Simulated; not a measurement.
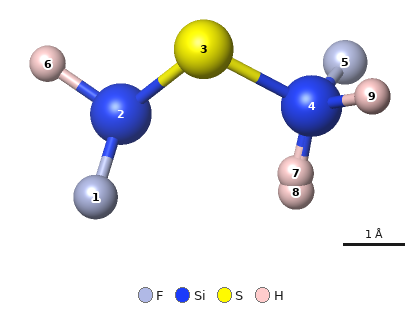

The input geometry (ball-and-stick view, seen on its broad side; atoms are numbered from 1 in the order of the input).

**Single-point calculation, with input and output: Si₂H₄SF₂**

- system: Si₂H₄SF₂
- method: UKS SVWN5/6-31G

Some settings of this run were made unusual or wrong on purpose. The geometry comes from this level: PBE0-D4/def2-TZVP.

### Input
```yaml
crystal:
  periodic: [false, false, false]
  atoms:
    - {symbol: F, position_ang: [-1.607871, 0.602057, 1.785078]}
    - {symbol: Si, position_ang: [-0.385985, 1.213336, 0.961094]}
    - {symbol: S, position_ang: [1.198822, -0.193457, 0.820078]}
    - {symbol: Si, position_ang: [0.508035, -1.239876, -0.894136]}
    - {symbol: F, position_ang: [0.993760, -0.513368, -2.228982]}
    - {symbol: H, position_ang: [0.129378, 2.379002, 1.708027]}
    - {symbol: H, position_ang: [-0.670589, -1.223009, -0.874996]}
    - {symbol: H, position_ang: [-0.970589, -1.273009, -0.924996]}
    - {symbol: H, position_ang: [1.117253, -2.585186, -0.860218]}
basis:
  gaussian: {orbitals: 6-31G}
magnetization: {spin_polarized: true, initial_magnetization: 0}
hamiltonian: {xc: {name: SVWN5}}
```

Run on 4 threads of Arm Neoverse V2, 23 GiB of memory available, shared host.

Command:
```bash
dft run in.yaml --threads 4 --pin off --events-out ev --progress --plain --max-ram 10444MiB
```

### The program's output
```
Functional definition: SVWN5
  name "SVWN5"
  cite "Dirac, Proc. Camb. Phil. Soc. 26, 376 (1930) doi:10.1017/S0305004100016108"
  cite "Slater, Phys. Rev. 81, 385 (1951) doi:10.1103/PhysRev.81.385"
  cite "Vosko, Wilk & Nusair, Can. J. Phys. 58, 1200 (1980) doi:10.1139/p80-159"
  exchange = slater_x
  correlation = vwn5_c
698 factors; integrals over basis functions are off by at most 1.7e-4 eV
mean field evaluation 1: about -31925.6561 eV, gradient 3.3e1 eV
mean field evaluation 2: about -31875.2355 eV, gradient 9.8e1 eV
mean field evaluation 4: about -31930.1168 eV, gradient 1.1e1 eV
mean field evaluation 8: about -31930.6578 eV, gradient 4.0e-1 eV
mean field evaluation 16: about -31930.6585 eV, gradient 1.6e-4 eV
mean field evaluation 32: about -31929.6253 eV, gradient 7.2e0 eV
mean field -31930.65846753 eV, -1173.4300553039 hartree, gradient 6.6e-6 eV, S^2 0.000000; 5 other end points of the search recorded, 0 dependent functions left out
reference -31930.65850775 eV, -1173.4300567820 hartree; 33, 33 occupied and 32, 32 virtual orbitals, 698 factors
Total energy: -31930.65850775 eV, -1173.4300567820 hartree
```

### Outcome

```json
{"quantity": "outcome", "value": "converged"}
{"quantity": "total energy", "value": "−31930.6585 eV"}
{"quantity": "SCF solution under orbital rotations", "value": "stable"}
{"quantity": "wall time", "value": "1.2 s (CPU time 4.1 s)"}
{"quantity": "peak memory", "value": "0.11 GiB"}
```

### Diagnosis

The input was spoiled on purpose: two atoms are placed far too close. The run converged all the same; its numbers are those of the faulty input and shouldn't be used.
